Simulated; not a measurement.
# C2H10B2S2: single points with varied inputs, part 2 of 2

Gaussian basis; the settings change from run to run. Earlier steps stand in the parts before.

**9. SVWN5/6-31++G****

Set apart from the defaults: unrestricted orbitals, atoms shaken by 0.15 Å, high accuracy.

in.yaml

```yaml
crystal:
  periodic: [false, false, false]
  atoms:
    - {symbol: C, position_ang: [-1.565653, 0.049745, 2.134203]}
    - {symbol: B, position_ang: [-0.683618, -0.563674, 1.142029]}
    - {symbol: S, position_ang: [-1.030829, -0.471251, -0.707086]}
    - {symbol: B, position_ang: [0.987918, -0.166339, -1.137172]}
    - {symbol: C, position_ang: [1.421276, 1.139380, -1.841274]}
    - {symbol: S, position_ang: [1.157574, 0.292396, 0.999496]}
    - {symbol: H, position_ang: [-2.415061, -0.784829, 2.224940]}
    - {symbol: H, position_ang: [-1.836809, 1.246542, 1.685448]}
    - {symbol: H, position_ang: [-1.489632, -0.006273, 2.805444]}
    - {symbol: H, position_ang: [-0.172887, -1.931767, 1.257841]}
    - {symbol: H, position_ang: [-0.948227, -1.980386, -1.080162]}
    - {symbol: H, position_ang: [1.496510, -1.503134, -0.923179]}
    - {symbol: H, position_ang: [1.070063, 0.448333, -3.198673]}
    - {symbol: H, position_ang: [2.214375, 1.217194, -2.458453]}
    - {symbol: H, position_ang: [0.919601, 1.711954, -1.940575]}
    - {symbol: H, position_ang: [0.690553, 1.747553, 0.805039]}
basis:
  gaussian: {orbitals: "6-31++G**"}
magnetization: {spin_polarized: true, initial_magnetization: 0}
hamiltonian: {xc: {name: SVWN5}}
accuracy: high
output: {forces: true}
```

On the command line:

```
$ dft run in.yaml --threads 4 --pin off --events-out ev --progress --plain --max-ram 11315MiB
```

Log (excerpt; [...] marks lines left out):

```text
Functional definition: SVWN5
  name "SVWN5"
  cite "Dirac, Proc. Camb. Phil. Soc. 26, 376 (1930) doi:10.1017/S0305004100016108"
  cite "Slater, Phys. Rev. 81, 385 (1951) doi:10.1103/PhysRev.81.385"
  cite "Vosko, Wilk & Nusair, Can. J. Phys. 58, 1200 (1980) doi:10.1139/p80-159"
[...]
3987 factors; integrals over basis functions are off by at most 1.0e-8 eV
[...]
mean field -25133.51524324 eV, -923.6396490806 hartree, gradient 5.5e-8 eV, S^2 0.000000; 0 other end points of the search recorded, 0 dependent functions left out
[...]
reference -25133.51525100 eV, -923.6396493659 hartree; 32, 32 occupied and 150, 150 virtual orbitals, 3987 factors
Total energy: -25133.51525100 eV, -923.6396493659 hartree
Atom 0 at    -1.565653     0.049745     2.134203 Å, force   -10.879369     5.531791   -54.455209 eV/Å
[...]
Atom 6 at    -2.415061    -0.784829     2.224940 Å, force     0.135253     1.861386    -1.243190 eV/Å
Atom 7 at    -1.836809     1.246542     1.685448 Å, force     0.054739    -3.434083     1.638719 eV/Å
Atom 8 at    -1.489632    -0.006273     2.805444 Å, force     8.267996    -3.040802    55.371379 eV/Å
Atom 9 at    -0.172887    -1.931767     1.257841 Å, force    -1.088731     2.488213     0.186835 eV/Å
Atom 10 at    -0.948227    -1.980386    -1.080162 Å, force    -0.441946     2.892869     0.639599 eV/Å
Atom 11 at     1.496510    -1.503134    -0.923179 Å, force    -0.744509     2.866863    -1.162816 eV/Å
Atom 12 at     1.070063     0.448333    -3.198673 Å, force     0.026996     1.307973     2.706702 eV/Å
Atom 13 at     2.214375     1.217194    -2.458453 Å, force     4.313831     0.609095    -1.102690 eV/Å
Atom 14 at     0.919601     1.711954    -1.940575 Å, force   -20.660672    23.949331    -3.238406 eV/Å
Atom 15 at     0.690553     1.747553     0.805039 Å, force     0.766027    -2.341093     0.429961 eV/Å
Dipole moment:    -0.187030     0.138909    -0.342821 e Å
```

It took 28 s on 4 threads of Intel Xeon at 2.50GHz, shared host; peak memory 1 GiB.

Largest force 56.068 eV/Å, dipole 1.99 D, ⟨S²⟩ 0.000.

**10. rPW86-PBE/def2-mTZVPP**

This run has atoms shaken by 0.03 Å, D4 dispersion, high accuracy.

in.yaml

```yaml
crystal:
  periodic: [false, false, false]
  atoms:
    - {symbol: C, position_ang: [-1.538842, 0.027543, 2.042872]}
    - {symbol: B, position_ang: [-0.543543, -0.721550, 1.129146]}
    - {symbol: S, position_ang: [-1.003795, -0.662591, -0.786835]}
    - {symbol: B, position_ang: [0.965452, -0.246443, -0.987164]}
    - {symbol: C, position_ang: [1.233398, 0.865781, -2.096936]}
    - {symbol: S, position_ang: [1.102525, 0.248823, 0.845717]}
    - {symbol: H, position_ang: [-2.472260, -0.597197, 2.076935]}
    - {symbol: H, position_ang: [-1.866605, 1.051932, 1.716799]}
    - {symbol: H, position_ang: [-1.185047, 0.086972, 3.054830]}
    - {symbol: H, position_ang: [-0.194265, -1.861365, 1.354356]}
    - {symbol: H, position_ang: [-0.951347, -1.994726, -1.089839]}
    - {symbol: H, position_ang: [1.553875, -1.311367, -1.014424]}
    - {symbol: H, position_ang: [1.081517, 0.557669, -3.076853]}
    - {symbol: H, position_ang: [2.286769, 1.117644, -1.997010]}
    - {symbol: H, position_ang: [0.699298, 1.787957, -1.851465]}
    - {symbol: H, position_ang: [0.668474, 1.550058, 0.789586]}
basis:
  gaussian: {orbitals: def2-mTZVPP}
hamiltonian: {xc: {name: rPW86-PBE}, dispersion: d4}
accuracy: high
output: {forces: true}
```

Same command.

Log (excerpt; [...] marks lines left out):

```text
Functional definition: rPW86-PBE
  name "rPW86-PBE"
  cite "Murray, Lee & Langreth, J. Chem. Theory Comput. 5, 2754 (2009) doi:10.1021/ct900365q"
  cite "Perdew, Burke & Ernzerhof, Phys. Rev. Lett. 77, 3865 (1996) doi:10.1103/PhysRevLett.77.3865"
  parent pbe
[...]
4064 factors; integrals over basis functions are off by at most 2.7e-8 eV
[...]
mean field -25291.80354446 eV, -929.4566368586 hartree, gradient 8.8e-8 eV, S^2 0.000000; 0 other end points of the search recorded, 0 dependent functions left out
[...]
reference -25291.80356081 eV, -929.4566374594 hartree; 32, 32 occupied and 148, 148 virtual orbitals, 4064 factors
Total energy: -25292.32668089 eV, -929.4758617680 hartree
Atom 0 at    -1.538842     0.027543     2.042872 Å, force    -1.964279     0.092832    -0.239088 eV/Å
Atom 1 at    -0.543543    -0.721550     1.129146 Å, force     0.386035    -0.529016    -0.317259 eV/Å
[...]
Atom 6 at    -2.472260    -0.597197     2.076935 Å, force     0.372539     0.463665     0.109679 eV/Å
Atom 7 at    -1.866605     1.051932     1.716799 Å, force     0.360802    -0.650117     0.137369 eV/Å
Atom 8 at    -1.185047     0.086972     3.054830 Å, force     0.274444     0.145346     0.828034 eV/Å
Atom 9 at    -0.194265    -1.861365     1.354356 Å, force    -0.129217     0.245080     0.184293 eV/Å
Atom 10 at    -0.951347    -1.994726    -1.089839 Å, force    -0.163594     0.260658     0.035637 eV/Å
Atom 11 at     1.553875    -1.311367    -1.014424 Å, force    -0.177522     0.223400    -0.217171 eV/Å
Atom 12 at     1.081517     0.557669    -3.076853 Å, force    -0.555027    -0.590429    -1.999410 eV/Å
Atom 13 at     2.286769     1.117644    -1.997010 Å, force     0.537970     0.196478    -0.156479 eV/Å
Atom 14 at     0.699298     1.787957    -1.851465 Å, force    -0.275958     0.144825    -0.316769 eV/Å
Atom 15 at     0.668474     1.550058     0.789586 Å, force    -0.116251    -0.245483     0.035318 eV/Å
Dipole moment:    -0.086681     0.103908    -0.020839 e Å
```

It took 39 s on 4 threads of Intel Xeon at 2.50GHz, shared host; peak memory 1.1 GiB.

Largest force 2.817 eV/Å, dipole 0.66 D.

**11. The runs in one table**

```csv
level,charge,multiplicity,geometry,functions,energy (eV),time
HSE06/def2-SVP,1,2,"shaken, point charge",142,-25228.309,31 s
revPBE/x2c-TZVPPall,0,1,relaxed,348,-25320.085,11 s
PBE-QIDH/def2-TZVPP,0,1,relaxed,348,-25247.170,76 s
revPBE/def2-TZVPD,0,1,shaken,330,-25258.086,22 s
B3LYP/cc-pVTZ,0,1,"relaxed, point charge",328,-25319.222,24 s
r2SCAN50/6-31++G**,0,1,relaxed,182,-25257.393,14 s
r2SCANh/def2-TZVPD,1,2,scaled,330,-25250.009,7.7 min
SVWN5/6-31++G**,0,1,shaken,182,-25133.515,28 s
rPW86-PBE/def2-mTZVPP,0,1,shaken,180,-25292.327,39 s
```

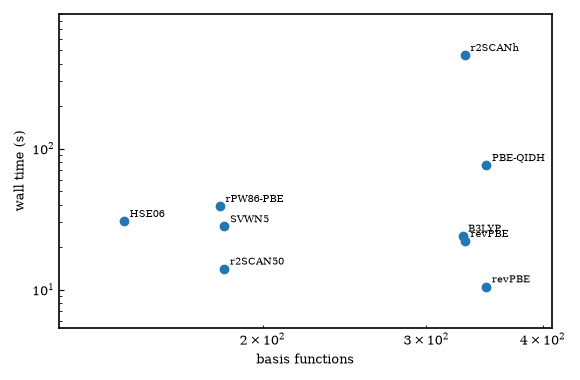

Wall time against the number of basis functions (shared host).

**12. Summary of results**

The summary covers parts 1 to 2.

| quantity | value |
| --- | --- |
| runs | 9 |
| quickest | revPBE/x2c-TZVPPall, 11 s |
| slowest | r2SCANh/def2-TZVPD, 7.7 min |
| spread of total energies, same state and geometry | 72.9 eV |
| dipole, same state and geometry | 0.66 to 0.68 D |

r2SCANh/def2-TZVPD took 44 times as long as revPBE/x2c-TZVPPall. The jobs differ in tasks and options as well as level. The totals spread over 73 eV; they can't be compared across methods or bases. Some of these runs are scalar-relativistic and others not, which shifts the totals of all-electron atoms past neon by several eV an atom and more; core potentials, where a basis has them, take the core out of the total altogether. At the PBE0-D4/def2-TZVP geometry and in the same state, the sound runs without point charges leave forces up to 0.51 eV/Å (revPBE/x2c-TZVPPall), against 56.1 eV/Å where the atoms were moved. At that geometry and state the dipole changes by 3 % between the lowest and highest value.
